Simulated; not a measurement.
**CsLuS2 (R-3m): As_Cs, q = +1**

One charge state (+1) of a substitutional impurity in CsLuS2 (R-3m), run in a cell of 24 host atoms with 1 Cs taken out and 1 As put in.

Method: plane-wave PAW DFT, PBEsol; relaxation and single points of a defect supercell at fixed charge in a uniform background.

### 1. The structure

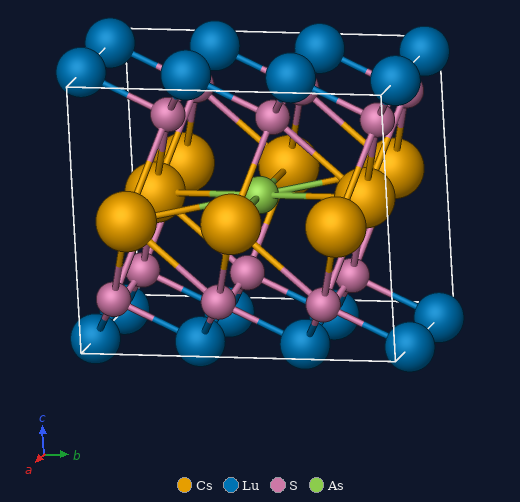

Start, viewed slightly off an axis; caesium orange, lutetium blue, sulfur pink, arsenic green. Some periodic images of atoms are drawn too.

The cell holds 24 atoms: 5 Cs, 6 Lu, 12 S and 1 As. Cell: a = 7.902 Å, b = 11.854 Å, c = 8.230 Å, α = 76.1°, β = 76.1°, γ = 60.0°. It derives from CsLuS2 (space group R-3m). Nearest the centre at fractional (0.500, 0.667, 0.000): As21 at 0.00 Å, S8 at 3.40 Å, S23 at 3.40 Å, S20 at 3.40 Å, S11 at 3.40 Å, S19 at 3.40 Å, S12 at 3.40 Å, Cs1 at 3.95 Å. The cell carries charge +1.

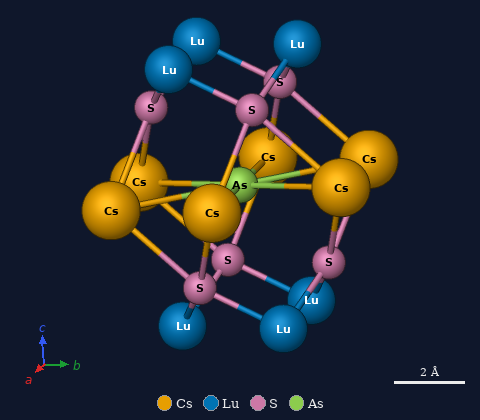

The atoms within 5 Å of the centre.

Coordinates:

```xyz
24
Lattice="-3.9512 6.8437 0.0000 -11.8537 0.0000 0.0000 -1.9756 1.1406 7.9073" Properties=species:S:1:pos:R:3 pbc="T T T"
Cs    0.0000    0.0000    0.0000
Lu   -3.9512    2.2812    3.9537
S    -1.9756    1.1406    2.5226
S    -5.9268    3.4219    5.3847
Cs   -3.9512    0.0000    0.0000
Lu   -7.9024    2.2812    3.9537
S    -5.9268    1.1406    2.5226
S    -9.8780    3.4219    5.3847
Cs   -7.9024    0.0000    0.0000
Lu  -11.8537    2.2812    3.9537
S    -9.8780    1.1406    2.5226
S   -13.8293    3.4219    5.3847
Cs   -1.9756    3.4219    0.0000
Lu   -5.9268    5.7031    3.9537
S    -3.9512    4.5625    2.5226
S    -7.9024    6.8437    5.3847
Cs   -5.9268    3.4219    0.0000
Lu   -9.8780    5.7031    3.9537
S    -7.9024    4.5625    2.5226
S   -11.8537    6.8437    5.3847
As   -9.8780    3.4219    0.0000
Lu  -13.8293    5.7031    3.9537
S   -11.8537    4.5625    2.5226
S   -15.8049    6.8437    5.3847
```

Known beforehand: the electronic dielectric constant, (5.65, 5.65, 4.94), and the static one, (14.45, 14.45, 10.27), computed on the host (DFPT, PBEsol).

The cell's shortest repeat is 7.9 Å.

The run is spin-polarised, with the moment locked to 1 μB.

### 2. Geometry, PBEsol

Random displacements of about 0.05 Å break the site symmetry at the start, so that the relaxation can reach a distorted minimum if there is one. Forces are taken at the zone centre alone. The cell holds 1 electron fewer than the neutral one, with a uniform background that keeps it neutral on the whole. The electron count is odd, so at least one spin is unpaired; this run locks the moment at 1 μB.

File qp1_M1.relax/input.yaml:

```yaml
crystal:
  lattice:
    - [-1.97560958, 3.42185617, 0.0]
    - [-3.95121916, 0.0, 0.0]
    - [-1.97560958, 1.14061872, 7.90731283]
  atoms:
    - { symbol: Cs, position: [0.0, 0.0, 0.0] }
    - { symbol: Lu, position: [0.5, 0.5, 0.5] }
    - { symbol: S, position: [0.22699296, 0.22699296, 0.31902112] }
    - { symbol: S, position: [0.77300704, 0.77300704, 0.68097888] }
  supercell: [2, 3, 1]
  defects: [{ substitution: { at: 20, symbol: As } }]
total_charge: 1
basis:
  ecutwfc: 420
  xc_grid: 2
hamiltonian:
  xc: pbesol
kpoints:
  mp_grid: { grid: [1, 1, 1] }
magnetization:
  spin_polarized: true
  initial_magnetization: 1
  spin_locking: { lock_magnetization: hard }
scf:
  occupations: { method: fixed }
  max_iter: 100
output:
  forces: true
  charged_corrections:
    epsilon: [5.65, 5.65, 4.94]
    static_epsilon: [14.45, 14.45, 10.27]
relax:
  f_tol: 0.03
  max_steps: 80
  random_displacement: { amplitude: 0.05, seed: 9452 }
checkpoint:
  write: "../qp1_M1.relax.run"
  compress: false
  write_wavefunctions: true
  write_every: 100000
```

On the command line:

```
> dft run input.yaml --threads 2 --pin off --max-ram 3768MiB --backend cpu --events-out ev --progress --plain --runs-dir out
```

Numbers of over 12 decimals in the logs are rounded to 6 here.

The program printed:

```text
[... repeated set-up lines and file paths are left out, and long positions are rounded to six places ...]
Engine: dft, aarch64-unknown-linux-gnu
Pseudopotentials: kind: paw
Pseudopotential: Cs, paw, valence charge 9, recommended cutoff 420 eV (normal), Cs.paw
Pseudopotential: Lu, paw, valence charge 25, recommended cutoff 420 eV (normal), Lu.paw
Pseudopotential: S, paw, valence charge 6, recommended cutoff 420 eV (normal), S.paw
Pseudopotential: As, paw, valence charge 15, recommended cutoff 420 eV (normal), As.paw
Functional definition: PBEsol
  exchange = pbesol_x
  correlation = pbesol_c
Crystal: 24 atoms, lattice volume = 641.465 Å³
Basis set: ecut = 420 eV, 12569 PW (Γ), exchange–correlation on 108×160×120 points (8 copies of the dense FFT grid, shifted against one another)
Bands: 170, of which v1, the nominal top of the filled ones, is band 141 counted from 1 (140 counted from 0)
Symmetry: 1 space group operations
k-points: 1
Non-local potential: Cs, projectors of the file, l = 0: 3, l = 1: 2, l = 2: 2, l = 3: 2
Non-local potential: Lu, projectors of the file, l = 0: 3, l = 1: 2, l = 2: 2, l = 3: 3
Non-local potential: S, projectors of the file, l = 0: 2, l = 1: 2, l = 2: 2
Non-local potential: As, projectors of the file, l = 0: 2, l = 1: 2, l = 2: 3, l = 3: 1
PAW form: soft (Blöchl's): semilocal exchange-correlation on the pseudo side does not see the compensation charge
PAW frozen core: Cs, regenerated for the run's functional, and the local potential with it (the file was generated under x = pbe(κ = 0.804, μ = 0.219515), c = pbe(β = 0.066725))
PAW frozen core: Lu, regenerated for the run's functional, and the local potential with it (the file was generated under x = pbe(κ = 0.804, μ = 0.219515), c = pbe(β = 0.066725))
PAW frozen core: S, regenerated for the run's functional, and the local potential with it (the file was generated under x = pbe(κ = 0.804, μ = 0.219515), c = pbe(β = 0.066725))
PAW frozen core: As, regenerated for the run's functional, and the local potential with it (the file was generated under x = pbe(κ = 0.804, μ = 0.219515), c = pbe(β = 0.066725))
PAW one-centre angular grid: Cs, 194 points (default); XC on 64 Gauss nodes
PAW one-centre angular grid: Lu, 590 points (default); XC on 64 Gauss nodes
PAW one-centre angular grid: S, 110 points (default); XC on 64 Gauss nodes
PAW one-centre angular grid: As, 590 points (default); XC on 64 Gauss nodes
Initial density: superposition of atomic densities (chi_scale 0.1, normalization cell, long waves kept (reshape's long-wave potential 0.16 eV rms))
Starting moments: Σ|m| = 1 μB on 24 of 24 sites
Initial wavefunctions: pseudopotential atomic-orbital guess
Functional: x = pbesol(κ = 0.804, μ = 0.123457), c = pbesol(β = 0.046)
SCF iter   1: F=—  HF=-131082.160673 eV  |F-HF|=—  |Δ(HF+E_count)|=         —  Δρ=2.41e-2 (↑2.09e-2 ↓2.41e-2)  dr2=3.16e1  dr2_m=7.16e-2  M=1.000 μB ∫|m|=1.018 μB  β_m=0.30  ethr=3.10e-3  ⟨swp⟩=6.0  Hψ=1150  notcnv=0  defer=50
preconditioner: auto → Resta (q_TF=auto, 2.378 Å⁻¹)  ε∞=6.1  [insulator: Δε(μ)=0.257 eV  Ē_g=9.506 eV  n_scr=136 (ndim 8)  ℏωp=21.4 eV  f_vac=0.000  ε∞_Penn≈6.1]
spin=Collinear: Resta preconditioning applied to the charge; magnetization (m = ρ↑ − ρ↓) channel mixes plain (no charge-response kernel on spin).
SCF iter   2: F=—  HF=-131077.384504 eV  |F-HF|=—  |Δ(HF+E_count)|=    4.78e0  Δρ=1.53e-2 (↑1.31e-2 ↓1.53e-2)  dr2=1.12e1  dr2_m=6.64e-2  M=1.000 μB ∫|m|=1.024 μB  β_m=0.48  ethr=3.10e-3  ⟨swp⟩=4.0  Hψ=588  notcnv=0  defer=54
SCF iter   3: F=—  HF=-131075.387686 eV  |F-HF|=—  |Δ(HF+E_count)|=    2.00e0  Δρ=8.99e-3 (↑8.99e-3 ↓7.12e-3)  dr2=4.20e0  dr2_m=2.52e-2  M=1.000 μB ∫|m|=1.470 μB  β_m=0.43  ethr=3.10e-3  ⟨swp⟩=4.0  Hψ=616  notcnv=0  defer=46
SCF iter   4: F=—  HF=-131074.989534 eV  |F-HF|=—  |Δ(HF+E_count)|=   3.98e-1  Δρ=3.99e-3 (↑3.77e-3 ↓3.99e-3)  dr2=9.26e-1  dr2_m=1.43e-2  M=1.000 μB ∫|m|=1.217 μB  β_m=0.48  ethr=1.49e-3  ⟨swp⟩=4.0  Hψ=629  notcnv=0  defer=55
SCF iter   5: F=—  HF=-131074.958457 eV  |F-HF|=—  |Δ(HF+E_count)|=   3.11e-2  Δρ=4.34e-3 (↑4.34e-3 ↓1.94e-3)  dr2=3.64e-1  dr2_m=2.79e-2  M=1.000 μB ∫|m|=1.700 μB  β_m=0.69  ethr=3.29e-4  ⟨swp⟩=4.0  Hψ=583  notcnv=0  defer=55
SCF iter   6: F=—  HF=-131075.028428 eV  |F-HF|=—  |Δ(HF+E_count)|=   7.00e-2  Δρ=1.85e-3 (↑1.85e-3 ↓1.23e-3)  dr2=7.69e-2  dr2_m=6.47e-3  M=1.000 μB ∫|m|=2.090 μB  β_m=0.69  ethr=1.30e-4  ⟨swp⟩=4.0  Hψ=577  notcnv=0  defer=55
SCF iter   7: F=—  HF=-131075.036097 eV  |F-HF|=—  |Δ(HF+E_count)|=   7.67e-3  Δρ=1.22e-3 (↑1.22e-3 ↓6.89e-4)  dr2=3.55e-2  dr2_m=2.31e-3  M=1.000 μB ∫|m|=2.381 μB  β_m=0.62  ethr=2.74e-5  ⟨swp⟩=4.5  Hψ=904  notcnv=0  defer=55
SCF iter   8: F=—  HF=-131075.032639 eV  |F-HF|=—  |Δ(HF+E_count)|=   3.46e-3  Δρ=5.68e-4 (↑5.68e-4 ↓4.79e-4)  dr2=1.19e-2  dr2_m=6.96e-4  M=1.000 μB ∫|m|=2.436 μB  β_m=0.61  ethr=1.26e-5  ⟨swp⟩=3.5  Hψ=706  notcnv=0  defer=55
SCF iter   9: F=—  HF=-131075.033282 eV  |F-HF|=—  |Δ(HF+E_count)|=   6.43e-4  Δρ=3.36e-4 (↑3.36e-4 ↓2.53e-4)  dr2=1.44e-3  dr2_m=2.69e-4  M=1.000 μB ∫|m|=2.426 μB  β_m=0.61  ethr=4.24e-6  ⟨swp⟩=3.5  Hψ=582  notcnv=0  defer=55
SCF iter  10: F=—  HF=-131075.033387 eV  |F-HF|=—  |Δ(HF+E_count)|=   1.05e-4  Δρ=1.45e-4 (↑1.23e-4 ↓1.45e-4)  dr2=2.17e-4  dr2_m=7.03e-5  M=1.000 μB ∫|m|=2.439 μB  β_m=0.71  ethr=5.11e-7  ⟨swp⟩=2.5  Hψ=587  notcnv=0  defer=55
SCF iter  11: F=—  HF=-131075.033615 eV  |F-HF|=—  |Δ(HF+E_count)|=   2.28e-4  Δρ=1.10e-4 (↑1.10e-4 ↓3.94e-5)  dr2=1.32e-4  dr2_m=2.13e-5  M=1.000 μB ∫|m|=2.443 μB  β_m=0.67  ethr=7.71e-8  ⟨swp⟩=3.0  Hψ=800  notcnv=0  defer=55
SCF iter  12: F=—  HF=-131075.033624 eV  |F-HF|=—  |Δ(HF+E_count)|=   8.88e-6  Δρ=2.60e-5 (↑2.59e-5 ↓2.60e-5)  dr2=1.43e-5  dr2_m=1.57e-6  M=1.000 μB ∫|m|=2.443 μB  β_m=0.72  ethr=8.01e-9  ⟨swp⟩=4.0  Hψ=1862  notcnv=0
SCF iter  13: F=—  HF=-131075.033630 eV  |F-HF|=—  |Δ(HF+E_count)|=   5.51e-6  Δρ=1.99e-5 (↑1.99e-5 ↓1.18e-5)  dr2=4.36e-6  dr2_m=8.29e-7  M=1.000 μB ∫|m|=2.446 μB  β_m=0.73  ethr=5.09e-9  ⟨swp⟩=6.0  Hψ=1340  notcnv=0
SCF iter  14: F=-131075.033627 eV  HF=-131075.033632 eV  |F-HF|=4.82e-6  |Δ(HF+E_count)|=   2.43e-6  Δρ=1.04e-5 (↑1.04e-5 ↓7.59e-6)  dr2=1.56e-6  dr2_m=1.51e-7  M=1.000 μB ∫|m|=2.448 μB  ethr=1.55e-9  ⟨swp⟩=5.0  Hψ=1340  notcnv=0
SCF 1 converged in 14 iterations: F = -131075.033627 eV  dr2 = 1.56e-6
  greatest PAW one-centre occupation: 0.999 electrons in one spin orbital (limit 2), on the As atom at site 20 (counted from 0), in its partial waves of l = 2
[...]
SCF iter   3: F=—  HF=-131077.535224 eV  |F-HF|=—  |Δ(HF+E_count)|=   5.39e-4  Δρ=1.13e-4 (↑1.13e-4 ↓1.02e-4)  dr2=1.69e-4  dr2_m=3.75e-6  M=1.000 μB ∫|m|=1.090 μB  β_m=0.76  ethr=8.99e-7  ⟨swp⟩=3.0  Hψ=573  notcnv=0  defer=55
SCF iter   4: F=—  HF=-131077.535300 eV  |F-HF|=—  |Δ(HF+E_count)|=   7.55e-5  Δρ=5.42e-5 (↑5.42e-5 ↓5.35e-5)  dr2=6.40e-5  dr2_m=2.84e-7  M=1.000 μB ∫|m|=1.090 μB  β_m=0.61  ethr=6.01e-8  ⟨swp⟩=3.0  Hψ=722  notcnv=0  defer=55
SCF iter   5: F=—  HF=-131077.536185 eV  |F-HF|=—  |Δ(HF+E_count)|=   8.85e-4  Δρ=2.93e-5 (↑2.93e-5 ↓2.67e-5)  dr2=1.44e-5  dr2_m=4.34e-8  M=1.000 μB ∫|m|=1.090 μB  β_m=0.53  ethr=2.28e-8  ⟨swp⟩=4.0  Hψ=606  notcnv=0  defer=51
SCF iter   6: F=—  HF=-131077.536182 eV  |F-HF|=—  |Δ(HF+E_count)|=   3.13e-6  Δρ=1.61e-5 (↑1.61e-5 ↓1.43e-5)  dr2=4.39e-6  dr2_m=2.26e-8  M=1.000 μB ∫|m|=1.090 μB  β_m=0.76  ethr=5.13e-9  ⟨swp⟩=3.0  Hψ=694  notcnv=0  defer=51
SCF iter   7: F=—  HF=-131077.536183 eV  |F-HF|=—  |Δ(HF+E_count)|=   9.48e-7  Δρ=4.84e-6 (↑4.84e-6 ↓4.72e-6)  dr2=5.61e-7  dr2_m=5.16e-10  M=1.000 μB ∫|m|=1.090 μB  β_m=0.73  ethr=1.56e-9  ⟨swp⟩=3.0  Hψ=580  notcnv=0  defer=51
SCF iter   8: F=—  HF=-131077.536183 eV  |F-HF|=—  |Δ(HF+E_count)|=   5.32e-8  Δρ=3.67e-6 (↑3.67e-6 ↓3.51e-6)  dr2=2.15e-7  dr2_m=3.19e-10  M=1.000 μB ∫|m|=1.090 μB  β_m=0.60  ethr=2.00e-10  ⟨swp⟩=3.0  Hψ=780  notcnv=0  defer=51
SCF iter   9: F=-131077.536183 eV  HF=-131077.536183 eV  |F-HF|=1.95e-9  |Δ(HF+E_count)|=   6.73e-8  Δρ=1.81e-6 (↑1.81e-6 ↓1.65e-6)  dr2=4.24e-8  dr2_m=2.53e-10  M=1.000 μB ∫|m|=1.090 μB  ethr=3.56e-11  ⟨swp⟩=6.0  Hψ=1550  notcnv=0
SCF 13 converged in 9 iterations: F = -131077.536183 eV  dr2 = 4.24e-8
relax step  13: F+E_penalty+E_count = -131077.53618297 eV  Δ(F+E_penalty+E_count) = -1.614e-3 eV  max|allowed force component| = 2.593e-2 eV/Å  Δτ_max = 0.0167 Å  (9 SCF iters, accepted)
NSCF: frozen V_eff on 1 k-points
the band table was solved once a step of the walk had ended and its energy, with any forces and stress, was formed, with the checks that follow a solve (1762 applications of the Hamiltonian). They found nothing against the state; [...]
SCF converged after 9 iterations
Stability checked in part: among states of this total moment the steps that led to this state did not find it unstable. No probe was made; neither looks for a lower state of another moment (fixed_total_moment; see scf.lower_state_search)
Magnetization: 1.0000 μB (141.0000 up, 140.0000 down)
Absolute magnetization: 1.0882 μB (∫|ρ↑−ρ↓|, with the PAW one-centre terms)
Spin contamination: 0.0024 ħ² per cell (⟨S²⟩ above its minimum at these occupations)
Per-site moments (μB) at R_I (Å): [(0.000106031, 1.373993), (0.00647607, 1.088557), (0.00272544, 1.076304), [... 21 left out ...]
Free energy (F): -131077.536183 eV
Harris-Foulkes:  -131077.536183 eV  (|F-HF|=1.95e-9)
Internal energy: -131077.536183 eV  (E = F + TS)
E sigma→0 (E₀):  -131077.536183 eV
Fermi energy:    7.907933 (↑ 7.907933, ↓ 7.553834) eV
--- Per-component energies (eV) ---
  E_band       = -967.712784
  E_kinetic    = 4622.544386
  E_local      = -61013.078420  (includes V_loc(G=0)·N_el)
  E_nonlocal   = 3317.746078
  E_hartree    = 26626.833498
  E_xc         = -3403.928916
  E_vxc        = -3315.921554  (∫ρ·V_xc dr)
  E_paw        = -77249.317694  (= ΣΔE_a)
  E_vpaw       = 2167.324874  (= ΣTr[D̂ρ^β])
  E_aug_tail   = 0.000214  (compensation charges beyond the density's cutoff)
  E_ewald      = -23987.918956
  E_core_change = 9.583626  (= ΣΔE_core)
  E_smearing   = -0.000000  (= −TS)
  E_closure    = -0.000000  (closes the sum)
  E_deformation_potential = 15.228345  (in the stress; not in F)
  Σ components = -131077.536183   (vs F -131077.536183, Δ=0.00e0)
--- Forces (eV/Å), atoms counted from 1 ---
  atom   1  Cs     0.00636830     0.00571988     0.01134183
  atom   2  Lu    -0.00916499    -0.00935134     0.00298867
  atom   3  S     -0.00546690    -0.00164102    -0.00129927
  atom   4  S     -0.00789000    -0.00558537    -0.00447135
  atom   5  Cs    -0.00196010    -0.00443688     0.00044018
  atom   6  Lu     0.02592873    -0.00574629    -0.01421894
  atom   7  S     -0.00964206     0.00520123     0.00649797
  atom   8  S      0.00090054    -0.00784654    -0.00366541
  atom   9  Cs     0.00832085    -0.00080112    -0.00305699
  atom  10  Lu     0.00688669     0.00084147    -0.00009864
  atom  11  S     -0.00378802     0.00337659     0.00607623
  atom  12  S      0.00175484     0.00376206    -0.00377444
  atom  13  Cs    -0.00347381     0.00102896     0.00080514
  atom  14  Lu    -0.00613355     0.00058357     0.00171617
  atom  15  S     -0.00040257    -0.00245865    -0.00635355
  atom  16  S     -0.00644366    -0.00298730    -0.00185061
  atom  17  Cs    -0.00127119     0.00010679    -0.00470965
  atom  18  Lu     0.00214891     0.00110355     0.00320429
  atom  19  S     -0.01014316    -0.00458826     0.00437287
  atom  20  S      0.00135710     0.01610818    -0.01246239
  atom  21  As    -0.00021800     0.00284514     0.01652164
  atom  22  Lu    -0.00070492     0.00535138    -0.00216429
  atom  23  S      0.01178797     0.00039825     0.01120337
  atom  24  S      0.00123205    -0.00093919    -0.00701426
  max |Σ_I F_I| component: 4.51e-5 eV/Å
--- Charged-cell corrections in eV (Makov–Payne, q = +1.000 e, ε = [14.450, 14.450, 10.270]) ---
  F (periodic)     = -131077.536183  (uncorrected; the corrections below are reported, never added to it)
  E_corr1          = +0.180825  (monopole, q²α_M/2ε̄L, of the cell on which ε is isotropic)
  F Makov-Payne    = -131077.355358  (F + E_corr1; no measured alignment; for a localised charge, not one spread in a band: unchecked)
  no potential alignment in this run, which stands beside a crystal: run the host's input off dft write-host-input, and read the two finished runs by dft place-levels (neither reads a slab, a wire or a sheet, whose cell leaves a vacuum)
--- Band table (eV) ---
  k-point 0 ↑: bands = ["-47.5059", "-47.4195", "-47.2164", "-47.2113", [... 162 left out ...] "13.0292", "13.0736", "13.2069", "13.2641"]
  k-point 0 ↓: bands = ["-47.5047", "-47.4197", "-47.2126", "-47.2077", [... 162 left out ...] "13.0497", "13.0976", "13.2443", "13.2786"]
--- Relaxed structure (13 steps of the walk, 13 accepted, 0 SCFs on fresh bases) ---
  F+E_penalty+E_count = -131077.53618297 eV   max|allowed force component| = 2.593e-2 eV/Å
  atoms:
    - { symbol: Cs, position: [0.021091, -0.017114, 0.005514] }
    - { symbol: Lu, position: [0.244794, 0.167177, 0.505848] }
    - { symbol: S, position: [0.104976, 0.083178, 0.321777] }
    - { symbol: S, position: [0.381871, 0.260733, 0.686604] }
    - { symbol: Cs, position: [-0.003709, 0.332289, 0.005679] }
    - { symbol: Lu, position: [0.261710, 0.482920, 0.487880] }
    - { symbol: S, position: [0.109720, 0.411490, 0.320552] }
    - { symbol: S, position: [0.403477, 0.603325, 0.702084] }
    - { symbol: Cs, position: [-0.009428, 0.672082, 0.012556] }
    - { symbol: Lu, position: [0.244841, 0.847682, 0.495069] }
    - { symbol: S, position: [0.112741, 0.728107, 0.358179] }
    - { symbol: S, position: [0.384327, 0.928818, 0.680701] }
    - { symbol: Cs, position: [0.498893, -0.007542, 0.000425] }
    - { symbol: Lu, position: [0.749570, 0.166564, 0.508481] }
    - { symbol: S, position: [0.606669, 0.084375, 0.321327] }
    - { symbol: S, position: [0.883863, 0.264067, 0.679095] }
    - { symbol: Cs, position: [0.506833, 0.331193, 0.004654] }
    - { symbol: Lu, position: [0.750218, 0.501369, 0.487140] }
    - { symbol: S, position: [0.604093, 0.414788, 0.325783] }
    - { symbol: S, position: [0.849181, 0.607548, 0.692997] }
    - { symbol: As, position: [0.571941, 0.622677, -0.132365] }
    - { symbol: Lu, position: [0.734291, 0.850702, 0.495708] }
    - { symbol: S, position: [0.607866, 0.747467, 0.323037] }
    - { symbol: S, position: [0.887380, 0.926410, 0.682528] }
```

Run time: 2.4 min. Hardware: 2 threads of Arm Neoverse V2, shared host; peak memory 1.1 GiB.

(Continued in part 2 of 2.)

[Logs are printed without paths, hosts, clocks, repeated set-up lines and the standing remarks that a program may print on its own settings, such as how far it seeks lower states.]

[Hosts, paths, dates, database ids (printed as entryN), source tags and the programs' standing remarks are cut or masked in the printed files.]

[A defect's name tells the site on which it was built; relaxed atoms can leave that site.]

[For some hosts the program warned that the k-mesh of the response run may be too coarse for force constants and the static dielectric constant; such warnings are not shown here.]
